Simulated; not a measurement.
# NaPt: which structure is lowest

Aim: relax 2 candidate structures of NaPt by the same steps and rank them by energy.

Computed with an electronic-structure code (DFT r2SCAN, scalar-relativistic, plane waves, PAW, unless a step's input says otherwise).

## Step 1: The system as given

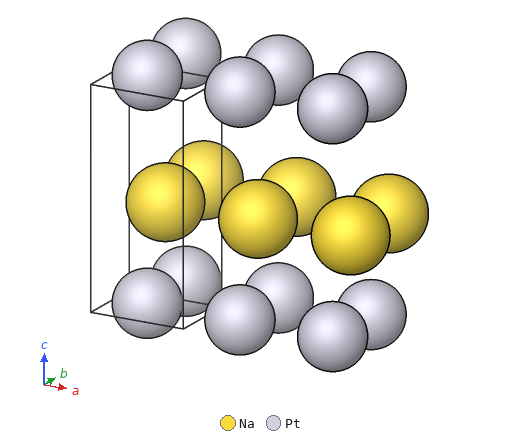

The starting structure, seen slightly off an axis (sodium yellow, platinum light grey). 3×2×1 cells are drawn. Atoms on the faces are drawn again on the opposite ones.

Structure file:

```
CELL_PARAMETERS angstrom
2.85097 0.00000 0.00000
-1.42548 2.46901 0.00000
0.00000 0.00000 4.88983
ATOMIC_POSITIONS crystal
Na 0.66667 0.33333 0.50000
Pt 0.33333 0.66667 0.00000
```

This is candidate A: structure listed in a database for this formula (P-6m2, No. 187).

## Step 2: Probe: one point at the start (candidate A)

Input file input.yaml:

```yaml
crystal:
  lattice:
    - [2.8509691199, 0.0, 0.0]
    - [-1.42548456, 2.4690116833, 0.0]
    - [0.0, 0.0, 4.8898320008]
  atoms:
    - { symbol: Na, position: [0.66666667, 0.33333333, 0.5] }
    - { symbol: Pt, position: [0.33333333, 0.66666667, 0.0] }
basis:
  ecutwfc: 500
kpoints:
  mp_grid: { grid: [6, 6, 4] }
hamiltonian:
  xc: r2scan
scf:
  occupations: { method: gaussian, width: 0.1 }
  lower_state_search: "off"
output:
  forces: true
  stress: true
  eigenvalues: true
```

Command:

```bash
$ dft run input.yaml --threads 1 --pin off --max-ram 2560MiB --backend cpu --events-out ev --progress --plain --runs-dir out
```

The log of the run, cut to the lines that bear on the results:

```text
Warning: RAYON_NUM_THREADS=1 ignored (pool sized by the plan → 1); use --threads N
[...]
Pseudopotentials: kind: paw
Pseudopotential: Na, paw, valence charge 9, recommended cutoff 500 eV (meta_gga), Na.paw
Pseudopotential: Pt, paw, valence charge 18, recommended cutoff 500 eV (meta_gga), Pt.paw
Functional definition: r2SCAN
[...]
Crystal: 2 atoms, lattice volume = 34.420 Å³
Basis set: ecut = 500 eV, 881 PW (Γ), exchange–correlation on 96×96×144 points (64 copies of the dense FFT grid, shifted against one another)
Bands: 18, of which v1, the nominal top of the filled ones, is band 14 counted from 1 (13 counted from 0)
Symmetry: 12 space group operations
[...]
SCF converged after 7 iterations
Free energy (F): -14025.924830 eV
[...]
E sigma→0 (E₀):  -14025.923678 eV
Entropy (-TS):   -0.002305 eV (-1.153 meV/atom)
Fermi energy:    12.329017 eV
[...]
--- Forces (eV/Å), atoms counted from 1 ---
  atom   1  Na     0.00000000    -0.00000000     0.00000000
  atom   2  Pt    -0.00000000     0.00000000     0.00000000
[...]
--- Stress (GPa, compression-positive) ---
       -3.746076      -0.000000       0.000000
       -0.000000      -3.746076       0.000000
        0.000000       0.000000      -3.827029
  P = ⅓ Tr σ = -3.7731 GPa (-37.731 kbar)
--- Band table (eV; the first three rows and the last of 21) ---
  k-point 0: bands = ["-87.1100", "-42.5093", "-40.6356", "-40.6356", "-40.6347", "-12.8409", "-12.8409", "-12.8371", "5.0431", "8.3568", "9.9606", "9.9606", "11.8164", "11.8164", "13.1900", "16.8092", "29.0132", "30.2000"]
[...]
```

Run time: 4.6 s. Hardware: 1 thread of Intel Xeon Platinum 8259CL at 2.50GHz (Skylake/Cascade Lake), shared host; peak memory 0.44 GiB.

From the probe: pressure -3.8 GPa, largest force 0.00 eV/Å, gap on this mesh none (metal). By this gap the next run takes a mesh of 24×24×12.

## Step 3: Relaxing cell and atoms (candidate A)

Edit input.yaml of step 2 so:

```diff
@@ -11,3 +11,3 @@
 kpoints:
-  mp_grid: { grid: [6, 6, 4] }
+  mp_grid: { grid: [24, 24, 12] }
 hamiltonian:
@@ -16,3 +16,2 @@
   occupations: { method: gaussian, width: 0.1 }
-  lower_state_search: "off"
 output:
@@ -21 +20,6 @@
   eigenvalues: true
+relax:
+  adjacent_minimum: "off"
+  f_tol: 0.01
+  max_steps: 80
+  cell: { stress_tol: 0.05 }
```

Command:

```bash
$ dft run input.yaml --threads 1 --pin off --max-ram 2560MiB --backend cpu --events-out ev --progress --plain --runs-dir out
```

The log of the run:

```text
Warning: RAYON_NUM_THREADS=1 ignored (pool sized by the plan → 1); use --threads N
Engine: dft, x86_64-unknown-linux-gnu
Pseudopotentials: kind: paw
Pseudopotential: Na, paw, valence charge 9, recommended cutoff 500 eV (meta_gga), Na.paw
Pseudopotential: Pt, paw, valence charge 18, recommended cutoff 500 eV (meta_gga), Pt.paw
Functional definition: r2SCAN
  parameter k0 = 0.174
  parameter k1 = 0.065
  parameter a1 = 4.9479
  exchange = r2scan_x(k0 = k0, k1 = k1, a1 = a1)
  correlation = r2scan_c
Crystal: 2 atoms, lattice volume = 34.420 Å³
Basis set: ecut = 500 eV, 881 PW (Γ), exchange–correlation on 96×96×144 points (64 copies of the dense FFT grid, shifted against one another)
Bands: 18, of which v1, the nominal top of the filled ones, is band 14 counted from 1 (13 counted from 0)
Symmetry: 12 space group operations
Space group: P-6m2 (ITA 187), of the structure as read, at distance tolerance 3.3e-5 Å
k-points: 427 of 6912 (time reversal used)
Non-local potential: Na, projectors of the file, l = 0: 3, l = 1: 2, l = 2: 1
Non-local potential: Pt, projectors of the file, l = 0: 3, l = 1: 2, l = 2: 2, l = 3: 1
PAW form: soft (Blöchl's): semilocal exchange-correlation on the pseudo side does not see the compensation charge
PAW frozen core: Na, regenerated for the run's functional (the file was generated under x = pbe(κ = 0.804, μ = 0.2195149727645171), c = pbe(β = 0.06672455060314922))
PAW frozen core: Pt, regenerated for the run's functional (the file was generated under x = pbe(κ = 0.804, μ = 0.2195149727645171), c = pbe(β = 0.06672455060314922))
PAW one-centre angular grid: Na, 302 points (default); XC on 339 of its mesh's 2595 points in the sphere
PAW one-centre angular grid: Pt, 590 points (default); XC on 160 Gauss nodes
Initial density: superposition of atomic densities (neutral atoms: chi_scale 0, normalization atom), corrected by the library's trained network
Initial wavefunctions: pseudopotential atomic-orbital guess
Functional: x = r2scan, c = r2scan; τ floored in thin density (d = 2e-4 eV/Å³)
SCF iter   1: F=—  HF=-14025.859786 eV  |F-HF|=—  |Δ(HF+E_count)|=         —  Δρ=1.88e-2  dr2=1.88e-1  dr2_τ=1.77e-2  ethr=1.77e-3  ⟨swp⟩=5.0  Hψ=33695  notcnv=0
preconditioner: auto → Kerker (q_TF=auto, 2.620 Å⁻¹)  [metal: Δε(μ)=0.008 eV  Ē_g=18.194 eV  σ=0.100 eV  W_gap=0.04  n_scr=10 (ndim 8)  ℏωp=26.1 eV  f_vac=0.002  D(μ)=0.70/eV (n_scr^D=2)]
SCF iter   2: F=—  HF=-14025.849913 eV  |F-HF|=—  |Δ(HF+E_count)|=   9.87e-3  Δρ=6.94e-3  dr2=3.99e-2  dr2_τ=3.48e-3  ethr=6.98e-4  ⟨swp⟩=2.0  Hψ=12788  notcnv=0  defer=188
SCF iter   3: F=—  HF=-14025.846660 eV  |F-HF|=—  |Δ(HF+E_count)|=   3.25e-3  Δρ=3.05e-3  dr2=1.06e-2  dr2_τ=1.71e-4  ethr=1.48e-4  ⟨swp⟩=1.8  Hψ=8222  notcnv=0  defer=188
SCF iter   4: F=—  HF=-14025.844576 eV  |F-HF|=—  |Δ(HF+E_count)|=   2.08e-3  Δρ=1.25e-3  dr2=8.68e-4  dr2_τ=1.81e-5  ethr=3.93e-5  ⟨swp⟩=1.4  Hψ=7715  notcnv=0  defer=188
SCF iter   5: F=—  HF=-14025.844396 eV  |F-HF|=—  |Δ(HF+E_count)|=   1.80e-4  Δρ=4.24e-4  dr2=5.74e-5  dr2_τ=5.66e-6  ethr=3.22e-6  ⟨swp⟩=2.0  Hψ=9740  notcnv=0  defer=188
SCF iter   6: F=—  HF=-14025.844409 eV  |F-HF|=—  |Δ(HF+E_count)|=   1.27e-5  Δρ=1.55e-4  dr2=1.10e-5  dr2_τ=1.00e-6  ethr=2.13e-7  ⟨swp⟩=2.8  Hψ=13288  notcnv=0  defer=188
SCF iter   7: F=—  HF=-14025.844410 eV  |F-HF|=—  |Δ(HF+E_count)|=   1.42e-6  Δρ=6.20e-5  dr2=1.91e-6  dr2_τ=4.57e-8  ethr=4.06e-8  ⟨swp⟩=2.1  Hψ=12811  notcnv=0  defer=188
SCF iter   8: F=—  HF=-14025.844411 eV  |F-HF|=—  |Δ(HF+E_count)|=   3.66e-7  Δρ=1.31e-5  dr2=1.15e-7  dr2_τ=1.09e-8  ethr=7.09e-9  ⟨swp⟩=2.0  Hψ=9957  notcnv=0  defer=188
SCF iter   9: F=-14025.844411 eV  HF=-14025.844411 eV  |F-HF|=5.35e-9  |Δ(HF+E_count)|=   2.24e-8  Δρ=3.92e-6  dr2=5.48e-9  dr2_τ=2.11e-10  ethr=3.70e-10  ⟨swp⟩=6.5  Hψ=28857  notcnv=0
SCF 1 converged in 9 iterations: F = -14025.844411 eV  dr2 = 5.48e-9
relax step   1: F+E_penalty+E_count = -14025.84441056 eV  Δ(F+E_penalty+E_count) = +0.000e0 eV  max|allowed force component| = 9.252e-18 eV/Å  Δτ_max = 0.0000 Å  P = -3.901 GPa  Ω = 34.420 Å³  (9 SCF iters, dr2 threshold 1.00e-7 eV, accepted)
Crystal: 2 atoms, lattice volume = 32.029 Å³
Basis set: ecut = 500 eV, 797 PW (Γ), exchange–correlation on 96×96×144 points (64 copies of the dense FFT grid, shifted against one another)
Initial density: handed on by an earlier stage of this run
Initial wavefunctions: those handed on with the density
iter 1 solved again at ethr=2.41e-4 eV; its pass at ethr=3.10e-3 eV (dr2=6.50e-2 eV) is discarded
SCF iter   1: F=—  HF=-14025.684838 eV  |F-HF|=—  |Δ(HF+E_count)|=         —  Δρ=1.07e-2  dr2=6.53e-2  dr2_τ=1.65e-1  ethr=2.41e-4  ⟨swp⟩=1.0  Hψ=43012  notcnv=0
preconditioner: auto → Kerker (q_TF=auto, 2.652 Å⁻¹)  [metal: Δε(μ)=0.002 eV  Ē_g=18.696 eV  σ=0.100 eV  W_gap=0.01  n_scr=10 (ndim 8)  ℏωp=27.1 eV  f_vac=0.009  D(μ)=0.97/eV (n_scr^D=2)]
SCF iter   2: F=—  HF=-14025.854400 eV  |F-HF|=—  |Δ(HF+E_count)|=   1.70e-1  Δρ=3.69e-3  dr2=9.62e-3  dr2_τ=1.55e-3  ethr=2.41e-4  ⟨swp⟩=2.0  Hψ=11615  notcnv=0
SCF iter   3: F=—  HF=-14025.853540 eV  |F-HF|=—  |Δ(HF+E_count)|=   8.60e-4  Δρ=1.90e-3  dr2=3.30e-3  dr2_τ=6.56e-5  ethr=3.56e-5  ⟨swp⟩=1.0  Hψ=8638  notcnv=0
SCF iter   4: F=—  HF=-14025.852720 eV  |F-HF|=—  |Δ(HF+E_count)|=   8.21e-4  Δρ=6.55e-4  dr2=1.98e-4  dr2_τ=1.10e-5  ethr=1.22e-5  ⟨swp⟩=1.4  Hψ=8125  notcnv=0
SCF iter   5: F=—  HF=-14025.852695 eV  |F-HF|=—  |Δ(HF+E_count)|=   2.46e-5  Δρ=2.92e-4  dr2=3.21e-5  dr2_τ=1.06e-6  ethr=7.34e-7  ⟨swp⟩=2.4  Hψ=13129  notcnv=0
SCF iter   6: F=—  HF=-14025.852697 eV  |F-HF|=—  |Δ(HF+E_count)|=   1.77e-6  Δρ=6.37e-5  dr2=1.15e-6  dr2_τ=1.68e-7  ethr=1.19e-7  ⟨swp⟩=2.4  Hψ=11858  notcnv=0
SCF iter   7: F=—  HF=-14025.852697 eV  |F-HF|=—  |Δ(HF+E_count)|=   7.38e-7  Δρ=2.40e-5  dr2=2.53e-7  dr2_τ=1.53e-8  ethr=7.41e-10  ⟨swp⟩=5.4  Hψ=33976  notcnv=0
SCF iter   8: F=-14025.852697 eV  HF=-14025.852697 eV  |F-HF|=3.33e-9  |Δ(HF+E_count)|=   2.33e-8  Δρ=4.67e-6  dr2=6.76e-9  dr2_τ=8.51e-10  ethr=7.41e-10  ⟨swp⟩=5.0  Hψ=30224  notcnv=0
SCF 2 converged in 8 iterations: F = -14025.852697 eV  dr2 = 6.76e-9
relax step   2: F+E_penalty+E_count = -14025.85269748 eV  Δ(F+E_penalty+E_count) = -8.287e-3 eV  max|allowed force component| = 1.388e-17 eV/Å  Δτ_max = 0.0000 Å  P = +3.441 GPa  Ω = 32.029 Å³  energy of the carried Pulay correction = +6.907e-4 eV  (8 SCF iters, dr2 threshold 2.00e-7 eV, accepted)
Crystal: 2 atoms, lattice volume = 33.109 Å³
Basis set: ecut = 500 eV, 845 PW (Γ), exchange–correlation on 96×96×144 points (64 copies of the dense FFT grid, shifted against one another)
iter 1 solved again at ethr=5.96e-5 eV; its pass at ethr=3.10e-3 eV (dr2=1.61e-2 eV) is discarded
SCF iter   1: F=—  HF=-14025.820779 eV  |F-HF|=—  |Δ(HF+E_count)|=         —  Δρ=5.74e-3  dr2=1.82e-2  dr2_τ=3.58e-2  ethr=5.96e-5  ⟨swp⟩=1.0  Hψ=42082  notcnv=0
preconditioner: auto → LDOS  [metal: Δε(μ)=0.001 eV  Ē_g=18.297 eV  σ=0.100 eV  W_gap=0.01  n_scr=10 (ndim 8)  ℏωp=26.6 eV  f_vac=0.013  D(μ)=0.73/eV (n_scr^D=2)  β→1.0]
SCF iter   2: F=—  HF=-14025.866458 eV  |F-HF|=—  |Δ(HF+E_count)|=   4.57e-2  Δρ=6.59e-3  dr2=1.73e-2  dr2_τ=2.97e-3  ethr=5.96e-5  ⟨swp⟩=2.0  Hψ=14336  notcnv=0
SCF iter   3: F=—  HF=-14025.862688 eV  |F-HF|=—  |Δ(HF+E_count)|=   3.77e-3  Δρ=1.26e-3  dr2=4.89e-4  dr2_τ=3.13e-5  ethr=5.96e-5  ⟨swp⟩=2.0  Hψ=10315  notcnv=0
SCF iter   4: F=—  HF=-14025.862598 eV  |F-HF|=—  |Δ(HF+E_count)|=   9.00e-5  Δρ=1.70e-4  dr2=7.33e-6  dr2_τ=7.97e-7  ethr=1.81e-6  ⟨swp⟩=2.0  Hψ=11530  notcnv=0
SCF iter   5: F=—  HF=-14025.862600 eV  |F-HF|=—  |Δ(HF+E_count)|=   2.11e-6  Δρ=1.59e-5  dr2=3.65e-8  dr2_τ=1.88e-8  ethr=7.41e-10  ⟨swp⟩=4.0  Hψ=39905  notcnv=0
SCF iter   6: F=-14025.862600 eV  HF=-14025.862600 eV  |F-HF|=4.90e-9  |Δ(HF+E_count)|=   2.14e-8  Δρ=5.94e-6  dr2=7.15e-9  dr2_τ=9.58e-10  ethr=1.35e-10  ⟨swp⟩=2.0  Hψ=27837  notcnv=0
SCF 3 converged in 6 iterations: F = -14025.862600 eV  dr2 = 7.15e-9
relax step   3: F+E_penalty+E_count = -14025.86259979 eV  Δ(F+E_penalty+E_count) = -9.902e-3 eV  max|allowed force component| = 9.252e-18 eV/Å  Δτ_max = 0.0000 Å  P = -0.282 GPa  Ω = 33.109 Å³  energy of the carried Pulay correction = +3.733e-4 eV  (6 SCF iters, dr2 threshold 2.00e-7 eV, accepted)
Crystal: 2 atoms, lattice volume = 33.027 Å³
iter 1 solved again at ethr=3.57e-7 eV; its pass at ethr=3.10e-3 eV (dr2=9.63e-5 eV) is discarded
SCF iter   1: F=—  HF=-14025.862471 eV  |F-HF|=—  |Δ(HF+E_count)|=         —  Δρ=4.28e-4  dr2=1.02e-4  dr2_τ=2.02e-4  ethr=3.57e-7  ⟨swp⟩=2.6  Hψ=40128  notcnv=0
preconditioner: auto → LDOS  [metal: Δε(μ)=0.012 eV  Ē_g=18.362 eV  σ=0.100 eV  W_gap=0.07  n_scr=10 (ndim 8)  ℏωp=26.6 eV  f_vac=0.012  D(μ)=0.78/eV (n_scr^D=2)  β→1.0]
SCF iter   2: F=—  HF=-14025.862723 eV  |F-HF|=—  |Δ(HF+E_count)|=   2.52e-4  Δρ=4.35e-4  dr2=7.30e-5  dr2_τ=1.40e-5  ethr=3.57e-7  ⟨swp⟩=2.0  Hψ=12418  notcnv=0
SCF iter   3: F=—  HF=-14025.862706 eV  |F-HF|=—  |Δ(HF+E_count)|=   1.64e-5  Δρ=3.58e-5  dr2=3.11e-7  dr2_τ=1.09e-7  ethr=2.70e-7  ⟨swp⟩=2.0  Hψ=9664  notcnv=0
SCF iter   4: F=-14025.862706 eV  HF=-14025.862706 eV  |F-HF|=6.25e-9  |Δ(HF+E_count)|=   6.94e-9  Δρ=6.90e-6  dr2=1.05e-8  dr2_τ=2.08e-9  ethr=7.41e-10  ⟨swp⟩=5.0  Hψ=33145  notcnv=0
SCF 4 converged in 4 iterations: F = -14025.862706 eV  dr2 = 1.05e-8
relax step   4: F+E_penalty+E_count = -14025.86270631 eV  Δ(F+E_penalty+E_count) = -1.065e-4 eV  max|allowed force component| = 2.139e-17 eV/Å  Δτ_max = 0.0000 Å  P = -0.018 GPa  Ω = 33.027 Å³  energy of the carried Pulay correction = +3.977e-4 eV  (4 SCF iters, dr2 threshold 2.00e-7 eV, accepted)
Initial wavefunctions: pseudopotential atomic-orbital guess (no wavefunctions were taken with the density)
iter 1 solved again at ethr=6.22e-9 eV; its pass at ethr=3.10e-3 eV (dr2=1.68e-6 eV) is discarded
SCF iter   1: F=—  HF=-14025.862351 eV  |F-HF|=—  |Δ(HF+E_count)|=         —  Δρ=7.92e-5  dr2=2.41e-7  dr2_τ=3.10e-6  ethr=6.22e-9  ⟨swp⟩=3.9  Hψ=57763  notcnv=0
preconditioner: auto → LDOS  [metal: Δε(μ)=0.012 eV  Ē_g=18.359 eV  σ=0.100 eV  W_gap=0.07  n_scr=10 (ndim 8)  ℏωp=26.6 eV  f_vac=0.012  D(μ)=0.78/eV (n_scr^D=2)  β→1.0]
SCF iter   2: F=—  HF=-14025.862352 eV  |F-HF|=—  |Δ(HF+E_count)|=   5.05e-7  Δρ=7.40e-6  dr2=1.04e-8  dr2_τ=3.07e-9  ethr=8.91e-10  ⟨swp⟩=2.0  Hψ=13471  notcnv=0
SCF iter   3: F=—  HF=-14025.862352 eV  |F-HF|=—  |Δ(HF+E_count)|=   1.18e-9  Δρ=4.34e-6  dr2=5.92e-9  dr2_τ=1.20e-9  ethr=3.86e-11  ⟨swp⟩=2.0  Hψ=13476  notcnv=0
SCF iter   4: F=—  HF=-14025.862352 eV  |F-HF|=—  |Δ(HF+E_count)|=   1.56e-9  Δρ=8.91e-7  dr2=1.73e-10  dr2_τ=8.08e-12  ethr=2.19e-11  ⟨swp⟩=2.2  Hψ=10365  notcnv=0
SCF iter   5: F=-14025.862352 eV  HF=-14025.862352 eV  |F-HF|=0.00e0  |Δ(HF+E_count)|=  4.00e-11  Δρ=1.62e-7  dr2=6.81e-12  dr2_τ=6.48e-13  ethr=1.00e-12  ⟨swp⟩=5.4  Hψ=31032  notcnv=0
SCF 5 converged in 5 iterations: F = -14025.862352 eV  dr2 = 6.81e-12
relax step   5: F+E_penalty+E_count = -14025.86235160 eV  Δ(F+E_penalty+E_count) = +3.547e-4 eV  max|allowed force component| = 1.966e-17 eV/Å  Δτ_max = 0.0000 Å  P = -0.029 GPa  Ω = 33.027 Å³  stress off target by 3.60e-2 GPa  SCF on the basis re-selected at this cell (its energy is not comparable with the rows above)  (5 SCF iters)
basis re-selected at this cell: Δ(F+E_penalty+E_count) = +3.547e-4 eV, ΔP = -0.010 GPa vs the last step (what re-selecting the basis moved, of the pressure what is left beyond the Pulay correction that the steps carried, after the strain that the cell walked since its last selection, with what the two solves' SCF thresholds leave and, on support functions, any second-order correction that the steps lacked; it is no measure of the basis error at this ecutwfc). This SCF's stress stands 3.60e-2 GPa from its target on what of the cell is left free (relax.cell.stress_tol is 5.00e-2 GPa) and its largest allowed force component is 1.97e-17 eV/Å (relax.f_tol is 1.00e-2 eV/Å): within both
SCF converged after 5 iterations
Free energy (F): -14025.862352 eV
Harris-Foulkes:  -14025.862352 eV  (|F-HF|=0.00e0)
Internal energy: -14025.858466 eV  (E = F + TS)
E sigma→0 (E₀):  -14025.860409 eV
Entropy (-TS):   -0.003885 eV (-1.943 meV/atom)
Fermi energy:    13.401410 eV
--- Per-component energies (eV) ---
  E_band       = -457.655094
  E_kinetic    = 760.161649
  E_local      = -3143.486904  (includes V_loc(G=0)·N_el)
  E_nonlocal   = 318.175685
  E_hartree    = 1162.850444
  E_xc         = -287.548975
  E_vxc        = -394.044614  (∫ρ·V_xc dr)
  E_paw        = -9747.642806  (= ΣΔE_a)
  E_vpaw       = -350.928085  (= ΣTr[D̂ρ^β])
  E_aug_tail   = 0.000157  (compensation charges beyond the density's cutoff)
  E_vtau       = 26.766264  (kinetic-family band-sum trace: ∫τ·v_τ [+ j·A + Jᵃ·Aᵃ] dr)
  E_ewald      = -3088.109955
  E_core_change = -0.257762  (= ΣΔE_core)
  E_smearing   = -0.003885  (= −TS)
  E_closure    = 0.000000  (closes the sum)
  Σ components = -14025.862352   (vs F -14025.862352, Δ=0.00e0)
--- Forces (eV/Å), atoms counted from 1 ---
  atom   1  Na    -0.00000000     0.00000000     0.00000000
  atom   2  Pt     0.00000000    -0.00000000     0.00000000
  max |Σ_I F_I| component: 1.62e-17 eV/Å
--- Stress (GPa, compression-positive) ---
       -0.035953      -0.000000       0.000000
        0.000000      -0.035953       0.000000
        0.000000       0.000000      -0.013595
  P = ⅓ Tr σ = -0.0285 GPa (-0.285 kbar)
--- Band table (eV; the first three rows and the last of 427) ---
  k-point 0: bands = ["-86.5988", "-41.7746", "-40.1137", "-40.1137", "-40.0856", "-12.1052", "-12.0881", "-12.0881", "5.4248", "8.8322", "10.4408", "10.4408", "12.4631", "12.4631", "13.8581", "17.7081", "29.7623", "31.3103"]
  k-point 1: bands = ["-86.5988", "-41.7747", "-40.1137", "-40.1137", "-40.0854", "-12.1060", "-12.0881", "-12.0881", "5.4517", "8.8583", "10.4406", "10.4406", "12.4624", "12.4624", "13.5693", "18.0473", "29.7788", "31.2332"]
  k-point 2: bands = ["-86.5988", "-41.7751", "-40.1137", "-40.1137", "-40.0849", "-12.1081", "-12.0881", "-12.0881", "5.5267", "8.9399", "10.4402", "10.4402", "12.4606", "12.4606", "12.9093", "18.8523", "29.8243", "30.2407"]
  k-point 426: bands = ["-86.5751", "-41.7242", "-40.3510", "-40.3501", "-40.0362", "-12.3390", "-12.3363", "-12.0296", "9.9452", "10.0028", "10.1333", "10.1484", "11.2035", "17.5906", "18.0227", "19.9764", "20.0939", "20.7105"]
--- Relaxed structure (4 steps of the walk, 4 accepted, 1 SCFs on fresh bases) ---
  F+E_penalty+E_count = -14025.86235160 eV   max|allowed force component| = 1.966e-17 eV/Å   (the final SCF, on the basis selected at the relaxed cell)
  cell:  # Å, volume = 33.0267 Å³
    - [2.8107302185751477, 2.8460016797903958e-11, 0.0]
    - [-1.405365109312221, 2.434163772456436, 0.0]
    - [0.0, 0.0, 4.82721024429812]
  atoms:
    - { symbol: Na, position: [0.6666666666666667, 0.3333333333333334, 0.5] }
    - { symbol: Pt, position: [0.33333333333333337, 0.6666666666666667, 0.0] }
```

Wall time 5.1 min (1 thread of Intel Xeon Platinum 8259CL at 2.50GHz (Skylake/Cascade Lake), shared host); peak memory 0.78 GiB.

Step by step:

```
step  E - E(step 1) (eV/cell)  largest force component (eV/Å)  pressure (GPa)  volume (Å³)
   1                   0.0000                          0.0000           -3.90        34.42
   2                  -0.0083                          0.0000            3.44        32.03
   3                  -0.0182                          0.0000           -0.28        33.11
   4                  -0.0183                          0.0000           -0.02        33.03
   5                  -0.0179                          0.0000           -0.03        33.03
```

Step 1 is the start. Step 5 repeats the geometry before it on a plane-wave basis chosen anew for that cell, so its energy need not be comparable with the rows above.

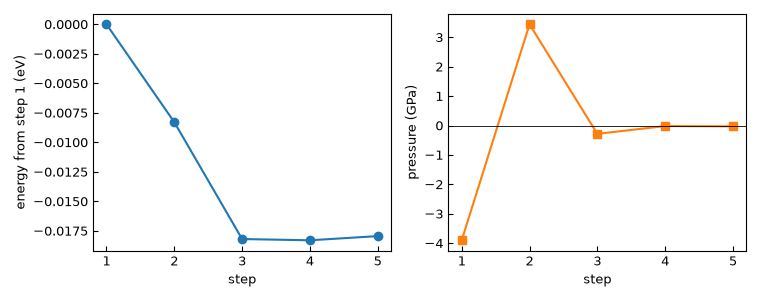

Energy and pressure along the relaxation.

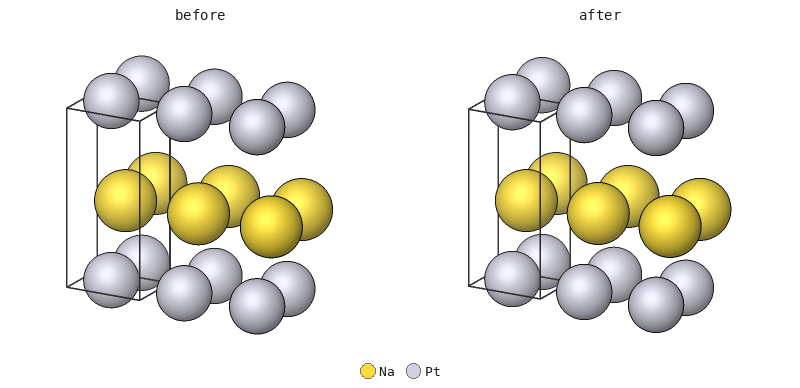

The structure before (left) and after (right) the relaxation, drawn at the same scale. The change is too small to see at this scale.

|  | before | after | change |
| --- | --- | --- | --- |
| a (Å) | 2.851 | 2.811 | -1.4 % |
| b (Å) | 2.851 | 2.811 | -1.4 % |
| c (Å) | 4.890 | 4.827 | -1.3 % |
| volume (Å³/atom) | 17.21 | 16.51 | -4.0 % |
| shortest distance (Å) | 2.851 | 2.811 | -1.4 % |
| space group (0.01 Å) | P-6m2 | P-6m2 | same |

The run keeps the 12 symmetry operations of the start, so it could not have lowered the symmetry.

(Continued in part 2 of 4.)
